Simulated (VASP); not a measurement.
## BN: NMR shieldings

Wanted: the shieldings and field gradients at the nuclei of BN. The cell has space group P6_3/mmc. The start is a cell from a database of measured crystal structures.

Program: VASP 6.6.1. Level of theory: PBE; plane waves and PAW (N, B), in the first sound run; inputs show where later runs differ. Results are calculated unless marked as measured.

The database entry behind the starting cell differs from later determinations by our own check (about 0.3 % short, minor phase), so it need not match the best structure at ambient conditions.

## (1) The structure

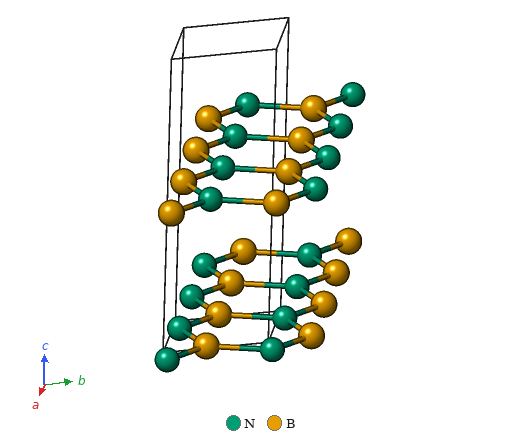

Start, viewed slightly off an axis; nitrogen teal, boron orange. 4×2×1 cells are drawn.

Structure file:

```xyz
4
Lattice="2.4982 0.0000 0.0000 -1.2491 2.1635 0.0000 0.0000 0.0000 6.6357" Properties=species:S:1:pos:R:3 pbc="T T T"
N     1.2491    0.7212    1.6589
N     0.0000    1.4424    4.9768
B     1.2491    0.7212    4.9768
B     0.0000    1.4424    1.6589
```

## (2) Ground state

Linear response needs an insulator, so the gap is checked first.

INCAR reads:

```
SYSTEM = BN
PREC = Accurate
ENCUT = 520
EDIFF = 1E-07
NELM = 100
ISMEAR = 0
SIGMA = 0.01
LREAL = .FALSE.
ALGO = Normal
GGA = PE
NBANDS = 14
LORBIT = 11
LWAVE = .FALSE.
LCHARG = .FALSE.
KPAR = 2
```

POSCAR reads:

```
BN
1.0
    2.4982400000      0.0000000000      0.0000000000
   -1.2491200000      2.1635393048      0.0000000000
    0.0000000000      0.0000000000      6.6357000000
N B
2 2
Direct
    0.6666666667      0.3333333333      0.2500000000
    0.3333333333      0.6666666667      0.7500000000
    0.6666666667      0.3333333333      0.7500000000
    0.3333333333      0.6666666667      0.2500000000
```

KPOINTS reads:

```
Automatic mesh
0
Gamma
9 9 3
0 0 0
```

PAW data sets: N and B (PBE family, release 64).

Command:

```bash
$ mpirun -np 2 vasp_std
```

The program printed:

```text
[banner, memory and clock lines left out]
running    2 mpi-ranks, on    1 nodes
 distrk:  each k-point on    1 cores,    2 groups
 distr:  one band on    1 cores,    1 groups

 POSCAR found type information on POSCAR N B
 POSCAR found :  2 types and       4 ions
 LDA part: xc-table for (Slater+PW92), standard interpolation
 POSCAR, INCAR and KPOINTS ok, starting setup
 FFT: planning ... GRIDC
 FFT: planning ... GRID_SOFT
 FFT: planning ... GRID
 WAVECAR not read
 entering main loop
       N       E                     dE             d eps       ncg     rms          rms(c)
DAV:   1     0.545756567243E+02    0.54576E+02   -0.82249E+03   680   0.106E+03
DAV:   2    -0.348861189863E+02   -0.89462E+02   -0.79674E+02   978   0.244E+02
DAV:   3    -0.387207776570E+02   -0.38347E+01   -0.38034E+01   894   0.495E+01
DAV:   4    -0.387525988359E+02   -0.31821E-01   -0.31817E-01   780   0.510E+00
DAV:   5    -0.387529659313E+02   -0.36710E-03   -0.36658E-03   918   0.520E-01    0.113E+01
DAV:   6    -0.355098897604E+02    0.32431E+01   -0.63438E+00   816   0.200E+01    0.511E+00
DAV:   7    -0.352203080396E+02    0.28958E+00   -0.56530E-01   846   0.605E+00    0.316E+00
DAV:   8    -0.351434939806E+02    0.76814E-01   -0.26531E-01   810   0.365E+00    0.445E-01
DAV:   9    -0.351394893115E+02    0.40047E-02   -0.15527E-02   786   0.104E+00    0.193E-01
DAV:  10    -0.351404003138E+02   -0.91100E-03   -0.12383E-03   750   0.292E-01    0.339E-02
DAV:  11    -0.351405059752E+02   -0.10566E-03   -0.11563E-04   840   0.927E-02    0.246E-02
DAV:  12    -0.351405134658E+02   -0.74906E-05   -0.28230E-05   726   0.413E-02    0.359E-03
DAV:  13    -0.351405135844E+02   -0.11861E-06   -0.99042E-07   912   0.788E-03    0.932E-04
DAV:  14    -0.351405136887E+02   -0.10431E-06   -0.16690E-07   660   0.310E-03    0.239E-04
DAV:  15    -0.351405136893E+02   -0.62391E-09   -0.43295E-09   546   0.576E-04
   1 F= -.35140514E+02 E0= -.35140514E+02  d E =-.201851E-45
```

Elapsed: 3.8 s, on 2 MPI ranks of Intel Xeon 6975P-C (Granite Rapids), shared host; peak memory 0.27 GiB; 6.4 s of CPU time.

The logs omit lines about the potential files and the build; timing stands in the text.

OUTCAR, selected parts (step 2):

```text
ion  position               nearest neighbor table
   1  0.667  0.333  0.250-   4 1.44   4 1.44   4 1.44
   2  0.333  0.667  0.750-   3 1.44   3 1.44   3 1.44
   3  0.667  0.333  0.750-   2 1.44   2 1.44   2 1.44
   4  0.333  0.667  0.250-   1 1.44   1 1.44   1 1.44

  LATTYP: Found a hexagonal cell.
 ALAT       =     2.4982400000
 C/A-ratio  =     2.6561499296

 Subroutine GETGRP returns: Found 24 space group operations
 (whereof 12 operations were pure point group operations)

The static configuration has the point symmetry D_3d.
 The point group associated with its full space group is D_6h.

 Found     24 irreducible k-points:

   k-points           NKPTS =     24   k-points in BZ     NKDIM =     24   number of bands    NBANDS=     14

   dimension x,y,z NGX =    20 NGY =   20 NGZ =   50
   dimension x,y,z NGXF=    40 NGYF=   40 NGZF=  100

   ENCUT  =  520.0 eV  38.22 Ry    6.18 a.u.   4.65  4.65 12.34*2*pi/ulx,y,z

   NELECT =      16.0000    total number of electrons

 k-points in reciprocal lattice and weights: Automatic mesh
   0.00000000  0.00000000  0.00000000       0.004
   0.11111111  0.00000000  0.00000000       0.025
   0.22222222  0.00000000  0.00000000       0.025
   0.33333333  0.00000000  0.00000000       0.025
   0.44444444  0.00000000  0.00000000       0.025
   0.11111111  0.11111111  0.00000000       0.025
   0.22222222  0.11111111  0.00000000       0.049
   0.33333333  0.11111111  0.00000000       0.049
   0.44444444  0.11111111  0.00000000       0.025
[...]
0.33333333  0.22222222  0.33333333       0.099
   0.33333333  0.33333333  0.33333333       0.016

 average (electrostatic) potential at core
       1 -64.8425       2 -64.8425       3 -28.9266       4 -28.9266

 E-fermi :   2.3842

 k-point     1 :       0.0000    0.0000    0.0000
  band No.  band energies     occupation
    ...
      4      -1.8186      2.00000
      5       0.9902      2.00000
      6       0.9902      2.00000
      7       1.0272      2.00000
      8       1.0272      2.00000
      9       7.5744      0.00000
     10      12.6567      0.00000
     11      13.9215      0.00000
     12      13.9215      0.00000
     13      14.0451      0.00000
    ...

 k-point     2 :       0.1111    0.0000    0.0000
  band No.  band energies     occupation
    ...
      4      -1.5200      2.00000
      5       0.0285      2.00000
      6       0.0611      2.00000
      7       0.5428      2.00000
      8       0.5866      2.00000
      9       8.0022      0.00000
     10      12.4798      0.00000
     11      13.6465      0.00000
     12      13.9390      0.00000
     13      14.5188      0.00000
    ...

 k-point     3 :       0.2222    0.0000    0.0000
  band No.  band energies     occupation
    ...
      4      -2.1793      2.00000
      5      -2.1262      2.00000
      6      -0.6593      2.00000
      7      -0.4062      2.00000
      8      -0.3520      2.00000
      9       9.0741      0.00000
     10      11.5815      0.00000
     11      12.2887      0.00000
     12      13.0915      0.00000
     13      13.8185      0.00000
    ...

  Total        1.4355684      1.4355684      0.6375807      0.0000000      0.0000000      0.0000000
  in kB       64.1281614     64.1281614     28.4813167      0.0000000      0.0000000      0.0000000
  external PRESSURE =      52.2458798 kB  Pullay stress =       0.0000000 kB

  energy-cutoff  :      520.00
  volume of cell :       35.87
      direct lattice vectors                 reciprocal lattice vectors
     2.498240000  0.000000000  0.000000000     0.400281798  0.231102804  0.000000000
    -1.249120000  2.163539305  0.000000000     0.000000000  0.462205608  0.000000000
     0.000000000  0.000000000  6.635700000     0.000000000  0.000000000  0.150700002

 POSITION                                       TOTAL-FORCE (eV/Angst)
 -----------------------------------------------------------------------------------
      1.24912      0.72118      1.65892        -0.000000     -0.000000      0.000000
     -0.00000      1.44236      4.97677        -0.000000      0.000000      0.000000
      1.24912      0.72118      4.97677        -0.000000     -0.000000      0.000000
     -0.00000      1.44236      1.65892         0.000000      0.000000      0.000000
 -----------------------------------------------------------------------------------
    total drift:                                0.000000     -0.000000      0.000000

  FREE ENERGIE OF THE ION-ELECTRON SYSTEM (eV)
  ---------------------------------------------------
  free  energy   TOTEN  =       -35.1405136893 eV

  energy  without entropy=      -35.1405136893  energy(sigma->0) =      -35.14051369

 total charge
# of ion       s       p       d       tot
------------------------------------------
    1        1.227   2.804   0.000   4.031
    2        1.227   2.804   0.000   4.031
    3        0.748   1.435   0.000   2.183
    4        0.748   1.435   0.000   2.183
--------------------------------------------------
tot          3.950   8.479   0.000  12.428

[... 3 further parts left out ...]
```

The gap is read on the k-mesh alone, so it is an upper bound where the band edges lie off the mesh.

A gap read on the k-mesh alone can miss the band edges.

Numbers from this step:

```yaml
free_energy_toten: -35.14 eV
fermi_energy: 2.384 eV
pressure: 5.225 GPa
gap_on_the_k_mesh: 4.420 eV
least_direct_gap_on_the_k_mesh: 4.705 eV
```

The cell has a gap of 4.42 eV on this mesh and a pressure of +5.2 GPa, which holds the misfit of the given cell and coordinates with this functional, and any error of cutoff, mesh and data sets.

(Continued in part 2 of 4.)

[Lines on the potential files, build, host, timing and source positions are cut from VASP's logs without a mark.]

[Logs are printed without paths, hosts, clocks, repeated set-up lines and the standing remarks that a program may print on its own settings, such as how far it seeks lower states.]

[Hosts, paths, dates, database ids (printed as entryN), source tags and the programs' standing remarks are cut or masked in the printed files.]
